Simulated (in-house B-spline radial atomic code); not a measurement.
# Pu⁸⁶⁺: excited configurations

How much energy does it take to promote electrons of Pu⁸⁶⁺ to other shells? Each configuration is solved by itself and compared with the reference.

Program: in-house B-spline radial atomic code version 1. Level of theory: Dirac-Hartree-Fock, average of configuration, Fermi nucleus, basis-set limit. These are calculated values, not measurements, unless marked.

**1. What is computed**

* element: plutonium (Z = 94)
* charge: +86
* electrons: 8
* configuration: [He] 2s2 2p4
* Hamiltonian: Dirac-Coulomb
* nucleus: Fermi, rms radius 5.895 fm

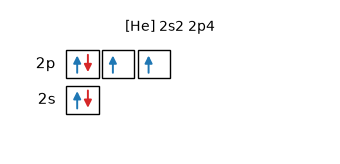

Outer shells as boxes.

The boxes draw the filling by Hund's rule, which heavy ions in jj coupling don't follow; these runs average over all states of the configuration.

Settings, as recorded:

```ini
Z = 94
electrons = 8.0
configuration = [He] 2s2 2p4
hamiltonian = dirac
method = hf
spin_polarised = False
nucleus = fermi
rms_radius = 5.8948
mass_number = 244
atomic_mass = 244.064204401
speed_of_light = 137.035999084
```

From the earlier run of the reference: total energy -17034.198024 hartree. Levels, eight at most:

```
orbital  occupation  energy (eV)  <r> (bohr)
  1s1/2           2    -132947.7     0.01320
  2s1/2           2     -32507.5     0.05353
  2p1/2     1.33333     -31947.0     0.04310
  2p3/2     2.66667     -27462.6     0.05297
```

**2. [He] 2s1 2p4 3s1**

Settings: those of step 1 with these lines changed.

```diff
@@ -2,3 +2,3 @@
 electrons = 8.0
-configuration = [He] 2s2 2p4
+configuration = [He] 2s1 2p4 3s1
 hamiltonian = dirac
```

Results of the run (chosen fields of its result record, rounded):

```text
status: converged
iterations: 16
energy [hartree]: {"total": -16339.1644379, "kinetic": 21601.0226423, "nuclear": -38496.2241095, "coulomb": 671.811104922, "exact_exchange": -115.774075612}
breit [hartree]: {"gaunt": 24.50832, "retardation": -1.81149, "frequency_dependence": -0.6081425}
qed [hartree]: {"self_energy": 32.72839, "uehling": -8.657633, "wichmann_kroll": 0.4725733}
total_with_corrections [hartree]: -16292.5041386
orbitals [hartree, bohr; first row names the columns]:
  - ["name", "occ", "eps", "<r>"]
  - ["1s1/2", 2.0, -4898.1196, 0.013198]
  - ["2s1/2", 1.0, -1130.3081, 0.050207]
  - ["2p1/2", 1.3333, -1181.7568, 0.042942]
  - ["2p3/2", 2.6667, -1015.6224, 0.052786]
  - ["3s1/2", 1.0, -572.57774, 0.13236]
sum_r [bohr^k]: {"-1": 409.6946, "1": 0.4069812, "2": 0.03526215}
energy_minus_base [hartree]: 695.033586
energy_minus_base_with_corrections [hartree]: 692.150928
```

It took 0.3 s on 1 thread, shared host.

energy_minus_base is the energy less that of the reference run.

**3. [He] 2s2 2p3 4p1**

Settings: those of step 2 with these lines changed.

```diff
@@ -2,3 +2,3 @@
 electrons = 8.0
-configuration = [He] 2s1 2p4 3s1
+configuration = [He] 2s2 2p3 4p1
 hamiltonian = dirac
```

From the record:

```text
status: converged
iterations: 7
energy [hartree]: {"total": -16225.0535282, "kinetic": 21680.1535711, "nuclear": -38427.1379806, "coulomb": 645.905820685, "exact_exchange": -123.974939511}
breit [hartree]: {"gaunt": 23.78701, "retardation": -1.606141, "frequency_dependence": -0.447374}
qed [hartree]: {"self_energy": 34.23078, "uehling": -9.0888, "wichmann_kroll": 0.4944525}
total_with_corrections [hartree]: -16177.6537452
orbitals [hartree, bohr; first row names the columns]:
  - ["name", "occ", "eps", "<r>"]
  - ["1s1/2", 2.0, -4904.2389, 0.01319]
  - ["2s1/2", 2.0, -1205.1614, 0.053359]
  - ["2p1/2", 1.0, -1187.2065, 0.042901]
  - ["2p3/2", 2.0, -1021.0961, 0.052698]
  - ["4p1/2", 0.33333, -267.8571, 0.23058]
  - ["4p3/2", 0.66667, -248.45667, 0.24984]
sum_r [bohr^k]: {"-1": 408.9685, "1": 0.5248181, "2": 0.08412025}
energy_minus_base [hartree]: 809.144496
energy_minus_base_with_corrections [hartree]: 807.001322
```

It took 0.15 s on 1 thread, shared host.

**4. Configuration [He] 2s1 2p4 3d1**

Settings: those of step 3 with these lines changed.

```diff
@@ -2,3 +2,3 @@
 electrons = 8.0
-configuration = [He] 2s2 2p3 4p1
+configuration = [He] 2s1 2p4 3d1
 hamiltonian = dirac
```

From the record:

```text
status: converged
iterations: 7
energy [hartree]: {"total": -16272.2774223, "kinetic": 21379.9152265, "nuclear": -38211.0576903, "coulomb": 674.415131049, "exact_exchange": -115.550089577}
breit [hartree]: {"gaunt": 24.23283, "retardation": -1.799069, "frequency_dependence": -0.6186722}
qed [hartree]: {"self_energy": 32.05907, "uehling": -8.477014, "wichmann_kroll": 0.4632951}
total_with_corrections [hartree]: -16226.3892981
orbitals [hartree, bohr; first row names the columns]:
  - ["name", "occ", "eps", "<r>"]
  - ["1s1/2", 2.0, -4898.5486, 0.013196]
  - ["2s1/2", 1.0, -1202.0202, 0.053372]
  - ["2p1/2", 1.3333, -1181.2648, 0.042937]
  - ["2p3/2", 2.6667, -1014.9937, 0.052788]
  - ["3d3/2", 0.4, -439.02101, 0.11268]
  - ["3d5/2", 0.6, -428.36131, 0.11708]
sum_r [bohr^k]: {"-1": 406.6573, "1": 0.3931011, "2": 0.03135473}
energy_minus_base [hartree]: 761.920602
energy_minus_base_with_corrections [hartree]: 758.265769
```

It took 0.24 s on 1 thread, shared host.

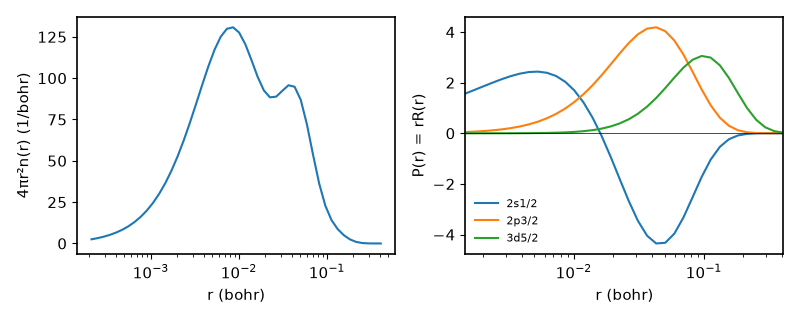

Radial density (left) and the radial functions of 2s1/2, 2p3/2, 3d5/2 (right).

Clear maxima of the radial density (full grid of the record): 0.0086, 0.037 bohr.

**5. [He] 2s2 2p3 5g1**

Settings: those of step 4 with these lines changed.

```diff
@@ -2,3 +2,3 @@
 electrons = 8.0
-configuration = [He] 2s1 2p4 3d1
+configuration = [He] 2s2 2p3 5g1
 hamiltonian = dirac
```

From the record:

```text
status: converged
iterations: 7
energy [hartree]: {"total": -16122.4052952, "kinetic": 21544.0665747, "nuclear": -38174.7360429, "coulomb": 631.774592051, "exact_exchange": -123.510419069}
breit [hartree]: {"gaunt": 23.49792, "retardation": -1.551978, "frequency_dependence": -0.431425}
qed [hartree]: {"self_energy": 34.18603, "uehling": -9.084634, "wichmann_kroll": 0.4941451}
total_with_corrections [hartree]: -16075.2653174
orbitals [hartree, bohr; first row names the columns]:
  - ["name", "occ", "eps", "<r>"]
  - ["1s1/2", 2.0, -4906.6956, 0.01319]
  - ["2s1/2", 2.0, -1206.8937, 0.053342]
  - ["2p1/2", 1.0, -1189.0654, 0.042892]
  - ["2p3/2", 2.0, -1022.8113, 0.052685]
  - ["5g7/2", 0.44444, -152.61988, 0.31158]
  - ["5g9/2", 0.55556, -151.99821, 0.31375]
sum_r [bohr^k]: {"-1": 406.2833, "1": 0.594112, "2": 0.1232537}
energy_minus_base [hartree]: 911.792729
energy_minus_base_with_corrections [hartree]: 909.389749
```

Wall time 0.26 s (1 thread, shared host).

**6. [He] 2s1 2p4 4d1**

Settings: those of step 5 with these lines changed.

```diff
@@ -2,3 +2,3 @@
 electrons = 8.0
-configuration = [He] 2s2 2p3 5g1
+configuration = [He] 2s1 2p4 4d1
 hamiltonian = dirac
```

From the record:

```text
status: converged
iterations: 6
energy [hartree]: {"total": -16082.8993732, "kinetic": 21183.6440364, "nuclear": -37796.121176, "coulomb": 644.304505978, "exact_exchange": -114.726739529}
breit [hartree]: {"gaunt": 24.06988, "retardation": -1.762122, "frequency_dependence": -0.6168028}
qed [hartree]: {"self_energy": 32.05512, "uehling": -8.477687, "wichmann_kroll": 0.4633312}
total_with_corrections [hartree]: -16037.1400168
orbitals [hartree, bohr; first row names the columns]:
  - ["name", "occ", "eps", "<r>"]
  - ["1s1/2", 2.0, -4902.9734, 0.013196]
  - ["2s1/2", 1.0, -1206.0937, 0.053346]
  - ["2p1/2", 1.3333, -1185.4497, 0.042914]
  - ["2p3/2", 2.6667, -1019.0393, 0.052748]
  - ["4d3/2", 0.4, -245.98779, 0.22922]
  - ["4d5/2", 0.6, -241.41376, 0.23465]
sum_r [bohr^k]: {"-1": 402.2431, "1": 0.5101009, "2": 0.0781097}
energy_minus_base [hartree]: 951.298651
energy_minus_base_with_corrections [hartree]: 947.51505
```

Run time: 0.22 s. Hardware: 1 thread, shared host.

**7. Energies above the reference**

| net move | configuration | energy above the reference (eV) | with Breit, QED, recoil (eV) | largest <r> (bohr) |
| --- | --- | --- | --- | --- |
| 2s → 3s | [He] 2s1 2p4 3s1 | 18912.8 | 18834.4 | 0.132 |
| 2s → 3d | [He] 2s1 2p4 3d1 | 20732.9 | 20633.5 | 0.117 |
| 2p → 4p | [He] 2s2 2p3 4p1 | 22017.9 | 21959.6 | 0.250 |
| 2p → 5g | [He] 2s2 2p3 5g1 | 24811.1 | 24745.8 | 0.314 |
| 2s → 4d | [He] 2s1 2p4 4d1 | 25886.2 | 25783.2 | 0.235 |

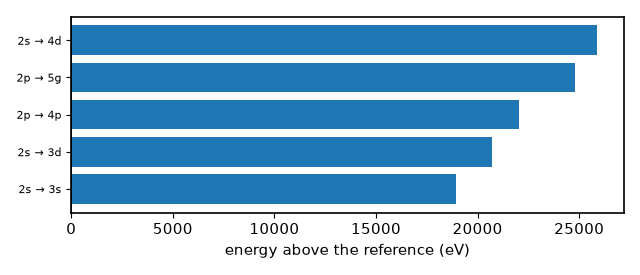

The configurations in order of energy, labelled by the net move of electrons.

Quantum defects of the promoted electron, δ = n − ζ/√(−2ε) with ζ = 87 and ε its orbital energy in hartree:

| promotion | δ |
| --- | --- |
| 2s → 3s | 0.429 |
| 2s → 3d | 0.042 |
| 2p → 4p | 0.147 |
| 2p → 5g | 0.015 |
| 2s → 4d | 0.056 |

**Reading.** The lowest of them is 2s → 3s at 18912.8 eV and the highest 2s → 4d at 25886.2 eV. Of those tabulated, the defect is largest for 3s (0.43) and least for 5g (0.01). Two partly filled shells share a symmetry and can mix in the average, which may lower the energy, for: 2s → 3s; 2p → 4p. These are averages over configurations, without correlation, not spectroscopic levels.
